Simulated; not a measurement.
**InH2+ (singlet): correlated methods under varied settings at angle H2–In1–H3 = 140.3°**

What do other methods and options give for InH2+ (singlet) at this geometry, and how long do they take?

Computed with an electronic-structure code, Gaussian basis. Level: the settings change from run to run.

18 further runs of the same task are left out: 6 for a known fault of the program, 9 that didn't finish, 3 set aside as unsound or not needed.

## 1. What is computed

The geometry derives from a PBE0/def2-TZVP stationary point (not a proven minimum). One angle is set to the value named; bond lengths are kept. No spin-orbit coupling is included. Elements past krypton take def2 core potentials.

3 atoms, charge 1, spin multiplicity 1.

Atoms are counted from 1 here; the program's logs count them from 0.

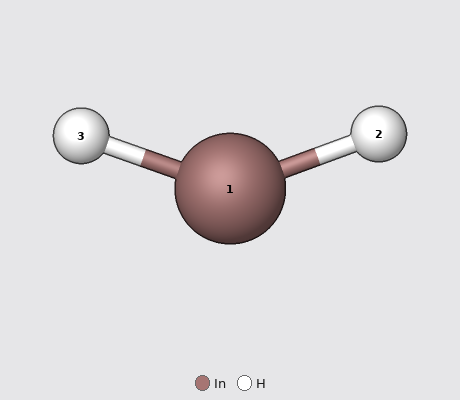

The geometry (indium brown, hydrogen white); atoms are numbered from 1 in the order of the file.

## 2. MP2 on UHF/def2-SVP

in.yaml reads:

```yaml
crystal:
  periodic: [false, false, false]
  atoms:
    - {symbol: In, position_ang: [-0.009757, 0.000000, 0.000000]}
    - {symbol: H, position_ang: [0.555744, 0.000000, -1.566450]}
    - {symbol: H, position_ang: [0.555744, 0.000000, 1.566450]}
basis:
  gaussian: {orbitals: def2-SVP, point_charges: [{charge: 0.50, position_ang: [4.654, 0.805, 0.698]}]}
total_charge: 1
magnetization: {spin_polarized: true, initial_magnetization: 0}
correlation: {method: mp2, electrons: all}
scf: {lower_state_search: off}
output: {forces: true}
```

The run is started by

```
> dft run in.yaml --threads 1 --pin off --events-out ev --progress --plain --max-ram 2393MiB
```

The program printed:

```text
Functional definition: HF
  name "HF"
  cite "Fock, Z. Phys. 61, 126 (1930) doi:10.1007/BF01340294"
  parent pbe
  exchange = exact_x
  correlation = 0
these checks for a lower state are left out or cut short: starts, cluster_reference, orbital_swaps, neighbouring_geometries, increment
441 factors; integrals over basis functions are off by at most 4.4e-4 eV
mean field evaluation 1: about -5170.3746 eV, gradient 5.4e0 eV
mean field evaluation 2: about -5170.3782 eV, gradient 5.4e0 eV
mean field evaluation 4: about -5170.6872 eV, gradient 2.7e-1 eV
mean field evaluation 8: about -5170.6877 eV, gradient 8.8e-7 eV
mean field -5170.68766136 eV, -190.0192667369 hartree, gradient 1.7e-6 eV, S^2 0.000000; 0 other end points of the search recorded, 0 dependent functions left out
reference -5170.68766136 eV, -190.0192667369 hartree; 11, 11 occupied and 25, 25 virtual orbitals, 441 factors
second order -2.42713304 eV of doubles, -0.00000000 eV of singles
the calculation of the forces begins
Total energy: -5173.11479439 eV, -190.1084622308 hartree
Atom 0 at    -0.009757     0.000000     0.000000 Å, force     0.909571    -0.067703    -0.052262 eV/Å
Atom 1 at     0.555744     0.000000    -1.566450 Å, force    -0.601864     0.009404    -0.525719 eV/Å
Atom 2 at     0.555744     0.000000     1.566450 Å, force    -0.590454     0.012103     0.532673 eV/Å
Dipole moment:    -0.307647    -0.010645    -0.014859 e Å
Checks for a lower state left out: starts, cluster_reference, orbital_swaps, neighbouring_geometries, increment
```

It took 0.27 s on 1 thread of AMD EPYC 9R45, shared host.

From the report: ⟨S²⟩ of the determinant 0.000 (pure singlet: 0.00).

## 3. MP2 on RHF/def2-TZVPP

in.yaml reads:

```yaml
crystal:
  periodic: [false, false, false]
  atoms:
    - {symbol: In, position_ang: [-0.009757, 0.000000, 0.000000]}
    - {symbol: H, position_ang: [0.555744, 0.000000, -1.566450]}
    - {symbol: H, position_ang: [0.555744, 0.000000, 1.566450]}
basis:
  gaussian: {orbitals: def2-TZVPP, fitting: {mean_field: def2-universal-jkfit}, point_charges: [{charge: -0.50, position_ang: [3.767, -0.511, 0.234]}]}
total_charge: 1
magnetization: {spin_polarized: false}
correlation: {method: mp2, electrons: outside_noble_gas}
accuracy: high
scf: {lower_state_search: light}
```

Launched as before.

The program printed:

```text
Functional definition: HF
  name "HF"
  cite "Fock, Z. Phys. 61, 126 (1930) doi:10.1007/BF01340294"
  parent pbe
  exchange = exact_x
  correlation = 0
254 factors; integrals over basis functions are off by at most 1.1e0 eV
mean field evaluation 1: about -5173.7952 eV, gradient 1.1e1 eV
mean field evaluation 2: about -5174.1518 eV, gradient 4.0e0 eV
mean field evaluation 4: about -5174.1936 eV, gradient 1.3e-1 eV
mean field -5174.19373463 eV, -190.1481125530 hartree, gradient 1.8e-8 eV, S^2 0.000000; 0 other end points of the search recorded, 0 dependent functions left out
9 core orbitals not correlated: weight in the atoms' cores, before any rotation towards them, 0.994 or more for the frozen orbitals, at most 0.004 for the correlated occupied ones
reference -5174.19373463 eV, -190.1481125530 hartree; 2, 2 occupied and 67, 67 virtual orbitals, 254 factors
second order -1.51644803 eV of doubles, -0.00000000 eV of singles
Total energy: -5175.71018265 eV, -190.2038409901 hartree
```

Run time: 0.12 s. Hardware: 1 thread of AMD EPYC 9R45, shared host.

## 4. NEVPT2(4,4)/def2-SVP

in.yaml reads:

```yaml
crystal:
  periodic: [false, false, false]
  atoms:
    - {symbol: In, position_ang: [-0.009757, 0.000000, 0.000000]}
    - {symbol: H, position_ang: [0.555744, 0.000000, -1.566450]}
    - {symbol: H, position_ang: [0.555744, 0.000000, 1.566450]}
basis:
  gaussian: {orbitals: def2-SVP}
total_charge: 1
correlation: {method: sc_nevpt2, electrons: valence, active_space: {window: {electrons: 4, orbitals: 4}}}
scf: {lower_state_search: off}
output: {forces: true}
```

The command is unchanged.

The program printed:

```text
Functional definition: HF
  name "HF"
  cite "Fock, Z. Phys. 61, 126 (1930) doi:10.1007/BF01340294"
  parent pbe
  exchange = exact_x
  correlation = 0
these checks for a lower state are left out or cut short: stability, starts, cluster_reference, orbital_swaps, neighbouring_geometries, increment
441 factors; integrals over basis functions are off by at most 4.1e-4 eV
mean field evaluation 1: about -5171.8137 eV, gradient 7.6e0 eV
mean field evaluation 2: about -5171.8171 eV, gradient 7.6e0 eV
mean field evaluation 4: about -5172.1255 eV, gradient 3.8e-1 eV
mean field evaluation 8: about -5172.1261 eV, gradient 8.7e-5 eV
mean field -5172.12612993 eV, -190.0721294820 hartree, gradient 5.1e-7 eV, S^2 0.000000; 0 other end points of the search recorded, 0 dependent functions left out
reference -5172.12612993 eV, -190.0721294820 hartree; 11, 11 occupied and 25, 25 virtual orbitals, 441 factors
state -5173.08925157 eV, -190.1075235495 hartree
state -5173.08925157 eV, -190.1075235495 hartree; corrected -5174.31292127 eV, -190.1524925815 hartree
the calculation of the forces begins
Total energy: -5174.31292127 eV, -190.1524925815 hartree
Atom 0 at    -0.009757     0.000000     0.000000 Å, force     1.004276    -0.000000    -0.000000 eV/Å
Atom 1 at     0.555744     0.000000    -1.566450 Å, force    -0.502138     0.000000    -0.790001 eV/Å
Atom 2 at     0.555744     0.000000     1.566450 Å, force    -0.502138     0.000000     0.790001 eV/Å
Dipole moment:    -0.217745     0.000000     0.000000 e Å
Checks for a lower state left out: stability, starts, cluster_reference, orbital_swaps, neighbouring_geometries, increment
```

Wall time 0.36 s (1 thread of AMD EPYC 9R45, shared host).

From the report: 20 determinants; active occupations 1.98, 1.95, 0.06, 0.02.

## 5. FCI states/def2-SVP

Changes to in.yaml since step 4:

```diff
@@ -9,4 +9,2 @@
 total_charge: 1
-correlation: {method: sc_nevpt2, electrons: valence, active_space: {window: {electrons: 4, orbitals: 4}}}
-scf: {lower_state_search: off}
-output: {forces: true}
+correlation: {active_space: {window: {electrons: 4, orbitals: 27}, states: [{multiplicity: 1, weights: [1, 1, 1]}, {multiplicity: 3, weights: [1, 1, 1]}], fixed_orbitals: true}}
```

Same command.

The program printed:

```text
Functional definition: HF
  name "HF"
  cite "Fock, Z. Phys. 61, 126 (1930) doi:10.1007/BF01340294"
  parent pbe
  exchange = exact_x
  correlation = 0
774 factors; integrals over basis functions are off by at most 1.4e-7 eV
mean field evaluation 1: about -5171.8135 eV, gradient 7.6e0 eV
mean field evaluation 2: about -5171.8171 eV, gradient 7.6e0 eV
mean field evaluation 4: about -5172.1255 eV, gradient 3.8e-1 eV
mean field evaluation 8: about -5172.1262 eV, gradient 9.0e-5 eV
mean field -5172.12618809 eV, -190.0721316191 hartree, gradient 5.2e-7 eV, S^2 0.000000; 0 other end points of the search recorded, 0 dependent functions left out
reference -5172.12618809 eV, -190.0721316191 hartree; 11, 11 occupied and 25, 25 virtual orbitals, 774 factors
state -5173.86541644 eV, -190.1360470822 hartree
state -5168.53349668 eV, -189.9401026453 hartree
state -5167.91116992 eV, -189.9172325587 hartree
state -5169.64695949 eV, -189.9810216485 hartree
state -5168.06238699 eV, -189.9227896833 hartree
state -5167.06963017 eV, -189.8863065430 hartree
Total energy: -5169.18150995 eV, -189.9639166935 hartree
```

It took 0.96 s on 1 thread of AMD EPYC 9R45, shared host.

## 6. CCSDT(Q)/def2-SVP

in.yaml reads:

```yaml
crystal:
  periodic: [false, false, false]
  atoms:
    - {symbol: In, position_ang: [-0.009757, 0.000000, 0.000000]}
    - {symbol: H, position_ang: [0.555744, 0.000000, -1.566450]}
    - {symbol: H, position_ang: [0.555744, 0.000000, 1.566450]}
basis:
  gaussian: {orbitals: def2-SVP}
total_charge: 1
magnetization: {spin_polarized: false}
hamiltonian: {xc: {name: r2SCAN}}
correlation: {method: ccsdt_q, electrons: outside_noble_gas}
output: {forces: true}
```

The command is unchanged.

The program printed:

```text
Functional definition: r2SCAN
  name "r2SCAN"
  cite "Furness, Kaplan, Ning, Perdew & Sun, J. Phys. Chem. Lett. 11, 8208 (2020) doi:10.1021/acs.jpclett.0c02405"
  cite "Furness, Kaplan, Ning, Perdew & Sun, J. Phys. Chem. Lett. 11, 9248 (2020) doi:10.1021/acs.jpclett.0c03077"
  parent r2scan
  parameter k0 = 0.174
  parameter k1 = 0.065
  parameter a1 = 4.9479
  exchange = r2scan_x(k0 = k0, k1 = k1, a1 = a1)
  correlation = r2scan_c
774 factors; integrals over basis functions are off by at most 1.4e-7 eV
mean field evaluation 1: about -5198.2441 eV, gradient 1.4e1 eV
mean field evaluation 2: about -5198.2395 eV, gradient 1.4e1 eV
mean field evaluation 4: about -5199.2216 eV, gradient 1.6e0 eV
mean field evaluation 8: about -5199.2267 eV, gradient 4.2e-2 eV
mean field evaluation 16: about -5199.2267 eV, gradient 1.1e-6 eV
mean field -5199.22673494 eV, -191.0680583465 hartree, gradient 1.1e-6 eV, S^2 0.000000; 0 other end points of the search recorded, 0 dependent functions left out
9 core orbitals not correlated: weight in the atoms' cores, before any rotation towards them, 0.993 or more for the frozen orbitals, at most 0.004 for the correlated occupied ones
reference -5171.75702583 eV, -190.0585651565 hartree; 2, 2 occupied and 25, 25 virtual orbitals, 774 factors
second order -1.35642451 eV of doubles, -0.17754956 eV of singles
cycle   1  -1.82279655 eV  change   -2.9e-1 eV  update   4.8e-2
cycle   2  -1.97061929 eV  change   -1.5e-1 eV  update   1.9e-2
cycle   3  -1.97546888 eV  change   -4.8e-3 eV  update   5.3e-3
cycle   4  -1.97984480 eV  change   -4.4e-3 eV  update   2.8e-3
cycle   5  -1.98012318 eV  change   -2.8e-4 eV  update   7.3e-4
cycle   6  -1.97996850 eV  change    1.5e-4 eV  update   2.0e-4
cycle   7  -1.98005038 eV  change   -8.2e-5 eV  update   5.3e-5
cycle   8  -1.98005918 eV  change   -8.8e-6 eV  update   1.4e-5
cycle   9  -1.98005410 eV  change    5.1e-6 eV  update   3.5e-6
cycle  10  -1.98005423 eV  change   -1.3e-7 eV  update   1.1e-6
cycle  11  -1.98005415 eV  change    7.6e-8 eV  update   4.0e-7
perturbative correction -0.00044257 eV, -0.0000162642 hartree
the calculation of the forces begins
Total energy: -5173.73752255 eV, -190.1313470686 hartree
Atom 0 at    -0.009757     0.000000     0.000000 Å, force     0.905081    -0.000000     0.000000 eV/Å
Atom 1 at     0.555744     0.000000    -1.566450 Å, force    -0.452541     0.000000    -0.948750 eV/Å
Atom 2 at     0.555744     0.000000     1.566450 Å, force    -0.452541     0.000000     0.948750 eV/Å
Dipole moment:    -0.238423     0.000000     0.000000 e Å
```

Wall time 1.8 s (1 thread of AMD EPYC 9R45, shared host).

From the report: correlation -1.9805 eV; T1 0.035; largest double amplitude 0.06. The orbitals are Kohn-Sham ones, so correlation energy and T1 don't compare with those on Hartree-Fock orbitals.

[end of part 1 of 2]
